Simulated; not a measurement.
## Ag_Si in SiC (P6_3mc), charge 0

Aim: the structure, spin and electronic states of Ag_Si in SiC (P6_3mc) with charge 0. The model is a cell of 108 host atoms with 1 Si taken out and 1 Ag put in.

Main program and level: unnamed code; plane-wave PAW DFT, r2SCAN; relaxation and single points of a defect supercell.

### 1. The starting structure

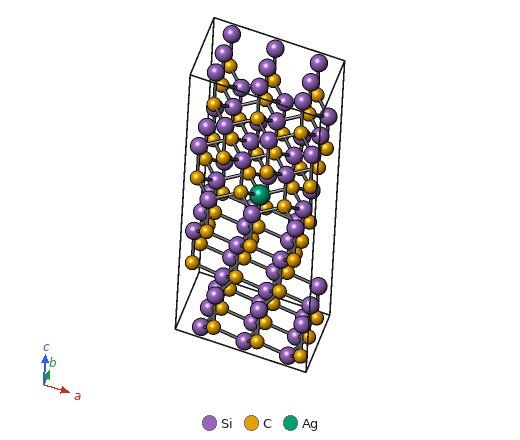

The starting structure, seen slightly off an axis (silicon purple, carbon orange, silver teal). Some periodic images of atoms are drawn too.

The cell holds 108 atoms: 53 Si, 54 C and 1 Ag. Cell: a = 9.236 Å, b = 9.236 Å, c = 15.108 Å, α = 90.0°, β = 90.0°, γ = 120.0°. It derives from SiC (space group P6_3mc). Nearest the centre at fractional (0.667, 0.667, 0.500): Ag101 at 0.00 Å, C71 at 1.89 Å, C107 at 1.89 Å, C59 at 1.89 Å, C104 at 1.89 Å, Si77 at 3.08 Å, Si53 at 3.08 Å, Si5 at 3.08 Å.

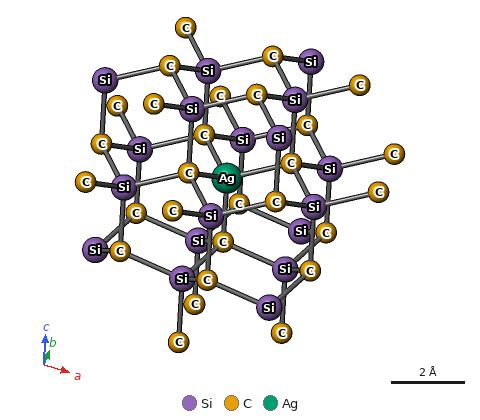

The atoms within 5 Å of the centre.

The host's dielectric constants go in as inputs: (7.09, 7.09, 7.35) for the electrons alone, (10.43, 10.43, 10.95) with the ions, computed on the host (DFPT, PBEsol, on the r2SCAN cell), and a cell off the functional's own equilibrium shifts the ionic part.

The cell's shortest repeat is 9.2 Å.

Spin is on, and the cell's moment is fixed at 1 μB.

### 2. Relaxing the atoms, r2SCAN

Random displacements of about 0.05 Å break the site symmetry at the start, so that the relaxation can reach a distorted minimum if there is one. Forces are taken at one point at (¼, ¼, ¼). The electron count is odd, so at least one spin is unpaired; this run locks the moment at 1 μB.

q0_M1.relax/input.yaml

```yaml
crystal:
  lattice:
    - [9.23599493, 0.0, 0.0]
    - [-4.61799746, 7.99860624, 0.0]
    - [0.0, 0.0, 15.1078644]
  atoms:
    - { symbol: Si, position: [0.11111111, 0.22222222, 0.8329854] }
    - { symbol: Si, position: [0.22222222, 0.11111111, 0.3329854] }
[... 2 atom lines left out ...]
    - { symbol: Si, position: [0.0, 0.0, 0.49972248] }
[... 2 atom lines left out ...]
    - { symbol: C, position: [0.0, 0.0, 0.37436694] }
[... 2 atom lines left out ...]
    - { symbol: C, position: [0.22222222, 0.11111111, 0.54152848] }
[... 2 atom lines left out ...]
    - { symbol: Si, position: [0.22222222, 0.44444444, 0.3329854] }
    - { symbol: Si, position: [0.22222222, 0.44444444, 0.66650102] }
[... 7 atom lines left out ...]
    - { symbol: C, position: [0.22222222, 0.44444444, 0.54152848] }
[... 5 atom lines left out ...]
    - { symbol: Si, position: [0.0, 0.66666667, 0.49972248] }
[... 2 atom lines left out ...]
    - { symbol: C, position: [0.0, 0.66666667, 0.37436694] }
    - { symbol: C, position: [0.11111111, 0.88888889, 0.70799668] }
[... 1 atom line left out ...]
    - { symbol: C, position: [0.22222222, 0.77777778, 0.54152848] }
[... 5 atom lines left out ...]
    - { symbol: Si, position: [0.33333333, 0.0, 0.49972248] }
[... 3 atom lines left out ...]
    - { symbol: C, position: [0.44444444, 0.22222222, 0.70799668] }
[... 1 atom line left out ...]
    - { symbol: C, position: [0.55555556, 0.11111111, 0.54152848] }
[... 2 atom lines left out ...]
    - { symbol: Si, position: [0.55555556, 0.44444444, 0.3329854] }
    - { symbol: Si, position: [0.55555556, 0.44444444, 0.66650102] }
[... 1 atom line left out ...]
    - { symbol: Si, position: [0.33333333, 0.33333333, 0.49972248] }
[... 2 atom lines left out ...]
    - { symbol: C, position: [0.33333333, 0.33333333, 0.37436694] }
    - { symbol: C, position: [0.44444444, 0.55555556, 0.70799668] }
    - { symbol: C, position: [0.55555556, 0.44444444, 0.20799668] }
    - { symbol: C, position: [0.55555556, 0.44444444, 0.54152848] }
[... 2 atom lines left out ...]
    - { symbol: Si, position: [0.55555556, 0.77777778, 0.3329854] }
    - { symbol: Si, position: [0.55555556, 0.77777778, 0.66650102] }
[... 1 atom line left out ...]
    - { symbol: Si, position: [0.33333333, 0.66666667, 0.49972248] }
[... 2 atom lines left out ...]
    - { symbol: C, position: [0.33333333, 0.66666667, 0.37436694] }
    - { symbol: C, position: [0.44444444, 0.88888889, 0.70799668] }
    - { symbol: C, position: [0.55555556, 0.77777778, 0.20799668] }
    - { symbol: C, position: [0.55555556, 0.77777778, 0.54152848] }
[... 2 atom lines left out ...]
    - { symbol: Si, position: [0.88888889, 0.11111111, 0.3329854] }
    - { symbol: Si, position: [0.88888889, 0.11111111, 0.66650102] }
[... 1 atom line left out ...]
    - { symbol: Si, position: [0.66666667, 0.0, 0.49972248] }
[... 2 atom lines left out ...]
    - { symbol: C, position: [0.66666667, 0.0, 0.37436694] }
[... 2 atom lines left out ...]
    - { symbol: C, position: [0.88888889, 0.11111111, 0.54152848] }
[... 2 atom lines left out ...]
    - { symbol: Si, position: [0.88888889, 0.44444444, 0.3329854] }
    - { symbol: Si, position: [0.88888889, 0.44444444, 0.66650102] }
[... 1 atom line left out ...]
    - { symbol: Si, position: [0.66666667, 0.33333333, 0.49972248] }
[... 2 atom lines left out ...]
    - { symbol: C, position: [0.66666667, 0.33333333, 0.37436694] }
    - { symbol: C, position: [0.77777778, 0.55555556, 0.70799668] }
[... 1 atom line left out ...]
    - { symbol: C, position: [0.88888889, 0.44444444, 0.54152848] }
[... 2 atom lines left out ...]
    - { symbol: Si, position: [0.88888889, 0.77777778, 0.3329854] }
    - { symbol: Si, position: [0.88888889, 0.77777778, 0.66650102] }
[... 1 atom line left out ...]
    - { symbol: Ag, position: [0.66666667, 0.66666667, 0.49972248] }
[... 2 atom lines left out ...]
    - { symbol: C, position: [0.66666667, 0.66666667, 0.37436694] }
    - { symbol: C, position: [0.77777778, 0.88888889, 0.70799668] }
    - { symbol: C, position: [0.88888889, 0.77777778, 0.20799668] }
    - { symbol: C, position: [0.88888889, 0.77777778, 0.54152848] }
    - { symbol: C, position: [0.77777778, 0.88888889, 0.04152848] }
  host:
    repeats: [3, 3, 1]
    atoms:
      - { symbol: Si, position: [0.33333333, 0.66666667, 0.8329854] }
      - { symbol: Si, position: [0.66666667, 0.33333333, 0.3329854] }
      # ... 10 more atoms of the perfect host
basis:
  ecutwfc: 500
  xc_grid: 2
hamiltonian:
  xc: r2scan
  pseudopotentials: { kind: paw, paw: { folder: soft_1 } }
kpoints:
  mp_grid: { grid: [1, 1, 1], shift: [0.25, 0.25, 0.25] }
magnetization:
  spin_polarized: true
  initial_magnetization: 1
  spin_locking: { lock_magnetization: hard }
scf:
  occupations: { method: fixed }
  max_iter: 80
output:
  forces: true
  charged_corrections:
    epsilon: [7.09, 7.09, 7.35]
    static_epsilon: [10.43, 10.43, 10.95]
    defect_position: [0.666667, 0.666667, 0.499722]
relax:
  f_tol: 0.02
  max_steps: 80
  random_displacement: { amplitude: 0.05, seed: 9253 }
checkpoint:
  write: "../q0_M1.relax.run"
  compress: false
  write_wavefunctions: true
  write_every: 100000
```

Started as:

```sh
$ dft run input.yaml --threads 8 --pin off --max-ram 15073MiB --backend cpu --events-out ev --progress --plain --runs-dir out
```

Numbers of over 12 decimals in the logs are rounded to 6 here.

What it wrote:

```text
[... repeated set-up lines and file paths are left out, and long positions are rounded to six places ...]
Warning: This run holds its total moment fixed (magnetization.spin_locking.lock_magnetization: hard) and mixes its density by anderson or broyden (scf.mixing.algorithm, typed or taken by auto). [...]
Engine: dft, aarch64-unknown-linux-gnu
Pseudopotentials: kind: paw
Pseudopotential: Si, paw, valence charge 4, recommended cutoff 500 eV (meta_gga), soft_1/Si.paw
Pseudopotential: C, paw, valence charge 4, recommended cutoff 500 eV (meta_gga), soft_1/C.paw
Pseudopotential: Ag, paw, valence charge 19, recommended cutoff 500 eV (meta_gga), soft_1/Ag.paw
Functional definition: r2SCAN
  parameter k0 = 0.174
  parameter k1 = 0.065
  parameter a1 = 4.9479
  exchange = r2scan_x(k0 = k0, k1 = k1, a1 = a1)
  correlation = r2scan_c
Crystal: 108 atoms, lattice volume = 1116.095 Å³
Basis set: ecut = 500 eV, 28399 PW (Γ), exchange–correlation on 144×144×240 points (8 copies of the dense FFT grid, shifted against one another)
Bands: 332, of which v1, the nominal top of the filled ones, is band 224 counted from 1 (223 counted from 0)
Symmetry: 1 space group operations
k-points: 1
Non-local potential: Si, projectors of the file, l = 0: 2, l = 1: 2, l = 2: 1
Non-local potential: C, projectors of the file, l = 0: 2, l = 1: 2, l = 2: 1
Non-local potential: Ag, projectors of the file, l = 0: 3, l = 1: 2, l = 2: 2, l = 3: 1
PAW form: soft (Blöchl's): semilocal exchange-correlation on the pseudo side does not see the compensation charge
PAW frozen core: Si, regenerated for the run's functional (the file was generated under x = pbe(κ = 0.804, μ = 0.219515), c = pbe(β = 0.066725))
PAW frozen core: C, regenerated for the run's functional (the file was generated under x = pbe(κ = 0.804, μ = 0.219515), c = pbe(β = 0.066725))
PAW frozen core: Ag, regenerated for the run's functional (the file was generated under x = pbe(κ = 0.804, μ = 0.219515), c = pbe(β = 0.066725))
PAW one-centre angular grid: Si, 302 points (default); XC on 160 Gauss nodes
PAW one-centre angular grid: C, 302 points (default); XC on 219 of its mesh's 2255 points in the sphere
PAW one-centre angular grid: Ag, 590 points (default); XC on 160 Gauss nodes
Initial density: superposition of atomic densities (chi_scale 0.1, normalization cell)
Starting moments: Σ|m| = 1 μB on 108 of 108 sites
Initial wavefunctions: pseudopotential atomic-orbital guess
Functional: x = r2scan, c = r2scan; τ floored in thin density (d = 2e-4 eV/Å³)
SCF iter   1: F=—  HF=-55164.757587 eV  |F-HF|=—  |Δ(HF+E_count)|=         —  Δρ=7.57e-2 (↑7.39e-2 ↓7.57e-2)  dr2=3.14e2  dr2_τ=7.69e0  dr2_m=1.48e-1  M=1.000 μB ∫|m|=1.008 μB  β_m=1.20  ethr=3.10e-3  ⟨swp⟩=5.0  Hψ=2264  notcnv=0  defer=208
preconditioner: auto → Resta (q_TF=auto, 2.342 Å⁻¹)  ε∞=3.9  [insulator: Δε(μ)=0.104 eV  Ē_g=13.620 eV  n_scr=244 (ndim 8)  ℏωp=23.3 eV  f_vac=0.000  ε∞_Penn≈3.9]
spin=Collinear: Resta preconditioning applied to the charge; magnetization (m = ρ↑ − ρ↓) channel mixes plain (no charge-response kernel on spin).
SCF iter   2: F=—  HF=-55104.369057 eV  |F-HF|=—  |Δ(HF+E_count)|=    6.04e1  Δρ=4.20e-2 (↑4.20e-2 ↓4.17e-2)  dr2=9.27e1  dr2_τ=4.69e-1  dr2_m=4.84e-2  M=1.000 μB ∫|m|=1.088 μB  β_m=1.20  ethr=3.10e-3  ⟨swp⟩=3.0  Hψ=1142  notcnv=0  defer=212  κ⁻¹=1.0e0(r=1)
SCF iter   3: F=—  HF=-55087.439519 eV  |F-HF|=—  |Δ(HF+E_count)|=    1.69e1  Δρ=1.84e-2 (↑1.84e-2 ↓1.83e-2)  dr2=1.28e1  dr2_τ=5.43e-2  dr2_m=1.37e-2  M=1.000 μB ∫|m|=1.219 μB  β_m=1.20  ethr=3.10e-3  ⟨swp⟩=3.0  Hψ=1118  notcnv=0  defer=212  κ⁻¹=1.2e-1(r=2)
SCF iter   4: F=—  HF=-55087.827574 eV  |F-HF|=—  |Δ(HF+E_count)|=   3.88e-1  Δρ=1.05e-2 (↑1.05e-2 ↓1.05e-2)  dr2=2.80e0  dr2_τ=1.66e-2  dr2_m=1.50e-3  M=1.000 μB ∫|m|=1.255 μB  β_m=1.20  ethr=2.87e-3  ⟨swp⟩=3.0  Hψ=904  notcnv=0  defer=212  κ⁻¹=5.0e-3(r=3)
SCF iter   5: F=—  HF=-55088.264466 eV  |F-HF|=—  |Δ(HF+E_count)|=   4.37e-1  Δρ=3.98e-3 (↑3.98e-3 ↓3.93e-3)  dr2=4.39e-1  dr2_τ=5.69e-3  dr2_m=2.47e-3  M=1.000 μB ∫|m|=1.276 μB  β_m=1.20  ethr=6.27e-4  ⟨swp⟩=2.0  Hψ=465  notcnv=0  defer=212  κ⁻¹=2.4e-3(r=4)
SCF iter   6: F=—  HF=-55088.338287 eV  |F-HF|=—  |Δ(HF+E_count)|=   7.38e-2  Δρ=1.13e-3 (↑1.13e-3 ↓9.70e-4)  dr2=2.82e-2  dr2_τ=5.26e-4  dr2_m=2.56e-3  M=1.000 μB ∫|m|=1.409 μB  β_m=1.20  ethr=9.83e-5  ⟨swp⟩=3.0  Hψ=903  notcnv=0  defer=213  κ⁻¹=4.1e-4(r=5)
SCF iter   7: F=—  HF=-55088.359809 eV  |F-HF|=—  |Δ(HF+E_count)|=   2.15e-2  Δρ=1.25e-3 (↑1.25e-3 ↓8.28e-4)  dr2=1.74e-2  dr2_τ=5.32e-4  dr2_m=6.51e-3  M=1.000 μB ∫|m|=1.692 μB  β_m=1.20  ethr=6.30e-6  ⟨swp⟩=3.0  Hψ=915  notcnv=0  defer=213  κ⁻¹=6.8e-5(r=6)
SCF iter   8: F=—  HF=-55088.375493 eV  |F-HF|=—  |Δ(HF+E_count)|=   1.57e-2  Δρ=1.33e-3 (↑1.33e-3 ↓8.07e-4)  dr2=2.20e-2  dr2_τ=5.75e-4  dr2_m=6.90e-3  M=1.000 μB ∫|m|=1.862 μB  β_m=1.20  ethr=3.90e-6  ⟨swp⟩=3.0  Hψ=914  notcnv=0  defer=213  κ⁻¹=2.7e-6(r=7)
SCF iter   9: F=—  HF=-55088.377513 eV  |F-HF|=—  |Δ(HF+E_count)|=   2.02e-3  Δρ=1.31e-3 (↑1.31e-3 ↓8.01e-4)  dr2=2.16e-2  dr2_τ=5.60e-4  dr2_m=6.74e-3  M=1.000 μB ∫|m|=1.879 μB  β_m=1.20  ethr=3.90e-6  ⟨swp⟩=1.0  Hψ=570  notcnv=0  defer=204  κ⁻¹=3.6e-8(r=8)
[...]
relax step   3: F+E_penalty+E_count = -55093.87356904 eV  Δ(F+E_penalty+E_count) = -1.269e0 eV  max|allowed force component| = 2.249e-1 eV/Å  Δτ_max = 0.1377 Å  (8 SCF iters, dr2 threshold 1.00e-4 eV, accepted)
relax step   4: F+E_penalty+E_count = -55093.88984830 eV  Δ(F+E_penalty+E_count) = -1.628e-2 eV  max|allowed force component| = 7.179e-2 eV/Å  Δτ_max = 0.0117 Å  (8 SCF iters, dr2 threshold 3.16e-6 eV, accepted)
relax step   5: F+E_penalty+E_count = -55093.89166458 eV  Δ(F+E_penalty+E_count) = -1.816e-3 eV  max|allowed force component| = 4.567e-2 eV/Å  Δτ_max = 0.0102 Å  (8 SCF iters, accepted)
[...]
relax step   6: F+E_penalty+E_count = -55093.89246515 eV  Δ(F+E_penalty+E_count) = -8.006e-4 eV  max|allowed force component| = 1.133e-2 eV/Å  Δτ_max = 0.0133 Å  (8 SCF iters, accepted)
NSCF: frozen V_eff on 1 k-points
the band table was solved once a step of the walk had ended and its energy, with any forces and stress, was formed, with the checks that follow a solve (3499 applications of the Hamiltonian). They found nothing against the state; [...]
iter 1 solved again at ethr=1.60e-11 eV; its pass at ethr=3.10e-3 eV (dr2=7.15e-8 eV) is discarded
SCF iter   1: F=—  HF=-55093.892465 eV  |F-HF|=—  |Δ(HF+E_count)|=         —  Δρ=1.55e-6 (↑1.55e-6 ↓1.52e-6)  dr2=7.14e-8  dr2_τ=7.84e-10  dr2_m=6.62e-10  M=1.000 μB ∫|m|=2.237 μB  β_m=1.20  ethr=1.60e-11  ⟨swp⟩=1.0  Hψ=1844  notcnv=0
SCF iter   2: F=-55093.892465 eV  HF=-55093.892465 eV  |F-HF|=2.15e-8  |Δ(HF+E_count)|=   1.84e-8  Δρ=1.15e-6 (↑1.13e-6 ↓1.15e-6)  dr2=3.91e-8  dr2_τ=3.60e-10  dr2_m=8.38e-11  M=1.000 μB ∫|m|=2.237 μB  ethr=1.60e-11  ⟨swp⟩=3.0  Hψ=1255  notcnv=0
SCF 7 converged in 2 iterations: F = -55093.892465 eV  dr2 = 3.91e-8
NSCF: frozen V_eff on 1 k-points
the band table was solved once a step of the walk had ended and its energy, with any forces and stress, was formed, with the checks that follow a solve (2146 applications of the Hamiltonian). They found nothing against the state; [...]
SCF converged after 2 iterations
Stability not checked: this state was not tested for a lower state beside it, because the mixer in use, unlike msr1, does not test its closes by its own steps (another_mixer; see scf.mixing.algorithm and scf.lower_state_search)
Magnetization: 1.0000 μB (224.0000 up, 223.0000 down)
Absolute magnetization: 2.2831 μB (∫|ρ↑−ρ↓|, with the PAW one-centre terms)
Spin contamination: 0.5839 ħ² per cell (⟨S²⟩ above its minimum at these occupations)
Per-site moments (μB) at R_I (Å): [(1.1783742477424185e-6, 0.776274), (-0.000270724, 0.776373), (-7.696469842812801e-5, 0.777201), [... 105 left out ...]
Free energy (F): -55093.892465 eV
Harris-Foulkes:  -55093.892465 eV  (|F-HF|=2.15e-8)
Internal energy: -55093.892465 eV  (E = F + TS)
E sigma→0 (E₀):  -55093.892465 eV
Fermi energy:    9.924604 (↑ 9.924604, ↓ 9.798564) eV
--- Per-component energies (eV) ---
  E_band       = 1011.152426
  E_kinetic    = 7641.722894
  E_local      = -9326.042466  (includes V_loc(G=0)·N_el)
  E_nonlocal   = 2395.081350
  E_hartree    = 3773.723678
  E_xc         = -5578.346527
  E_vxc        = -6536.419770  (∫ρ·V_xc dr)
  E_paw        = -36932.177776  (= ΣΔE_a)
  E_vpaw       = -1020.944475  (= ΣTr[D̂ρ^β])
  E_aug_tail   = 0.000935  (compensation charges beyond the density's cutoff)
  E_vtau       = 310.305657  (kinetic-family band-sum trace: ∫τ·v_τ [+ j·A + Jᵃ·Aᵃ] dr)
  E_ewald      = -17061.956505
  E_core_change = -5.898050  (= ΣΔE_core)
  E_smearing   = -0.000000  (= −TS)
  E_closure    = -0.000000  (closes the sum)
  Σ components = -55093.892465   (vs F -55093.892465, Δ=0.00e0)
--- Forces (eV/Å), atoms counted from 1 ---
  atom   1  Si     0.00396146     0.00348494     0.00471421
  atom   2  Si     0.00136206     0.00093391    -0.00236901
  [... 2 atoms left out ...]
  atom   5  Si     0.00534981     0.01132046    -0.00311626
  [... 23 atoms left out ...]
  atom  29  Si     0.00420741     0.00278259     0.00112754
  [... 23 atoms left out ...]
  atom  53  Si    -0.00447765    -0.00382804     0.00020333
  [... 5 atoms left out ...]
  atom  59  C      0.00906805     0.00738690     0.00567585
  [... 5 atoms left out ...]
  atom  65  Si     0.00183916     0.00545130     0.00158804
  [... 5 atoms left out ...]
  atom  71  C     -0.00191275    -0.00595227     0.00017630
  [... 5 atoms left out ...]
  atom  77  Si    -0.00167693     0.00303238     0.00387299
  [... 23 atoms left out ...]
  atom 101  Ag    -0.00466066    -0.00056619    -0.00386925
  [... 2 atoms left out ...]
  atom 104  C      0.00234588     0.00146659     0.00273638
  [... 2 atoms left out ...]
  atom 107  C      0.00503978    -0.01132874     0.00556053
  [... 1 atom left out ...]
  max |Σ_I F_I| component: 4.74e-2 eV/Å
--- Band table (eV) ---
  k-point 0 ↑: bands = ["-84.9810", "-47.6754", "-47.5553", "-47.4712", [... 324 left out ...] "18.2660", "18.3174", "18.3409", "18.3740"]
  k-point 0 ↓: bands = ["-84.8524", "-47.4938", "-47.4845", "-47.3440", [... 324 left out ...] "18.2721", "18.3223", "18.3496", "18.3813"]
--- Relaxed structure (6 steps of the walk, 6 accepted, 0 SCFs on fresh bases) ---
  F+E_penalty+E_count = -55093.89246515 eV   max|allowed force component| = 1.133e-2 eV/Å
  atoms:
    - { symbol: Si, position: [0.110953, 0.222105, 0.832706] }
    - { symbol: Si, position: [0.221387, 0.111352, 0.332241] }
    [... 2 atoms left out ...]
    - { symbol: Si, position: [0.001899, 0.002883, 0.499485] }
    [... 23 atoms left out ...]
    - { symbol: Si, position: [0.000323, 0.668734, 0.499072] }
    [... 23 atoms left out ...]
    - { symbol: Si, position: [0.328903, 0.330611, 0.499209] }
    [... 5 atoms left out ...]
    - { symbol: C, position: [0.536580, 0.415590, 0.546156] }
    [... 5 atoms left out ...]
    - { symbol: Si, position: [0.330099, 0.665825, 0.499276] }
    [... 5 atoms left out ...]
    - { symbol: C, position: [0.541554, 0.790821, 0.547745] }
    [... 5 atoms left out ...]
    - { symbol: Si, position: [0.667409, 0.002650, 0.499353] }
    [... 23 atoms left out ...]
    - { symbol: Ag, position: [0.666455, 0.666846, 0.499825] }
    [... 2 atoms left out ...]
    - { symbol: C, position: [0.666604, 0.666039, 0.358643] }
    [... 2 atoms left out ...]
    - { symbol: C, position: [0.915894, 0.795519, 0.545936] }
    [... 1 atom left out ...]
```

Run time: 3.9 min. Hardware: 8 threads of Arm Neoverse V2, shared host; peak memory 5.5 GiB.

Step by step:

```csv
step,energy less that of the first step (eV),largest force component (eV/Å)
1,0.0000,5.1066
2,-4.1833,2.1156
3,-5.4520,0.2249
4,-5.4683,0.0718
5,-5.4701,0.0457
6,-5.4709,0.0113
```

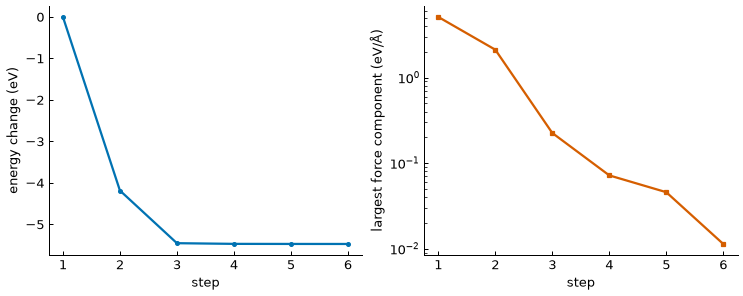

Energy and largest force along the relaxation.

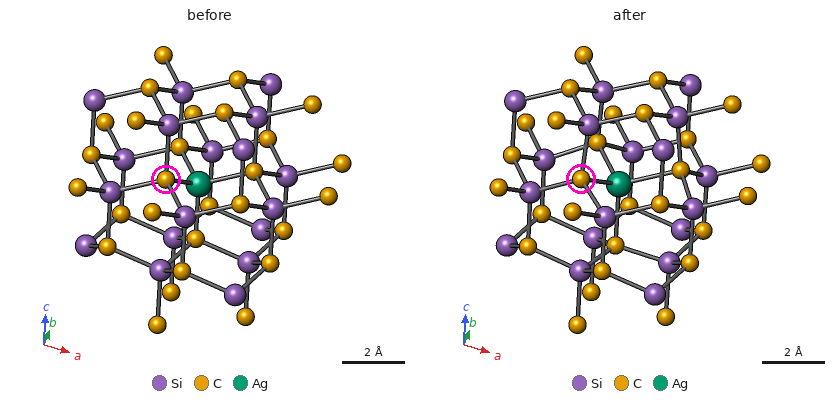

Before and after: the atoms that start within 5 Å of the centre. C59, which moves most, is ringed if it is among them.

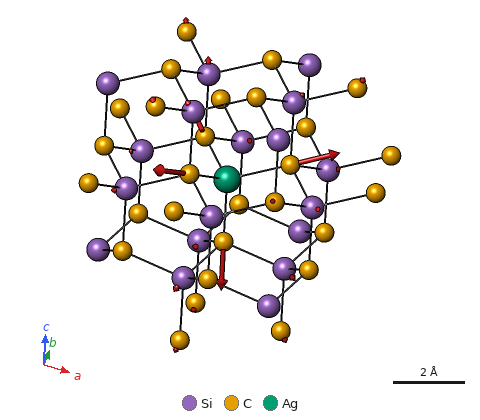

Displacements in the relaxation from the typed sites near the centre, exaggerated, the mean shift taken out; the longest in the cell stands for 0.25 Å.

The atoms that moved most (Å, from the sites as typed, ahead of the random displacement, the mean shift of all atoms taken out):

```csv
atom,dx,dy,dz,length
C59,-0.036,-0.233,0.073,0.247
C104,0.009,-0.007,-0.234,0.235
C107,0.174,0.140,0.070,0.234
C71,-0.183,0.102,0.097,0.231
Si63,-0.011,0.008,0.044,0.046
Si50,-0.006,-0.028,-0.030,0.041
Si98,0.020,0.017,-0.028,0.038
C69,-0.012,0.008,0.034,0.037
```

The largest force component ends at 0.0113 eV/Å, within the tolerance of 0.02 eV/Å. The energy fell by 5.47 eV, counted from the randomly displaced start.

Neighbours of Ag101 at the end:

```csv
atom,distance (Å)
C107,2.114
C71,2.118
C59,2.128
C104,2.133
Si29,3.075
Si89,3.078
Si77,3.097
Si99,3.101
Si5,3.101
Si65,3.102
Si51,3.107
Si53,3.112
Si62,3.118
Si98,3.123
Si63,3.125
Si50,3.127
```

(Continued in part 2 of 2.)

[Logs are printed without paths, hosts, clocks, repeated set-up lines and the standing remarks that a program may print on its own settings, such as how far it seeks lower states.]

[Hosts, paths, dates, database ids (printed as entryN), source tags and the programs' standing remarks are cut or masked in the printed files.]

[A defect's name tells the site on which it was built; relaxed atoms can leave that site.]

[For some hosts the program warned that the k-mesh of the response run may be too coarse for force constants and the static dielectric constant; such warnings are not shown here.]
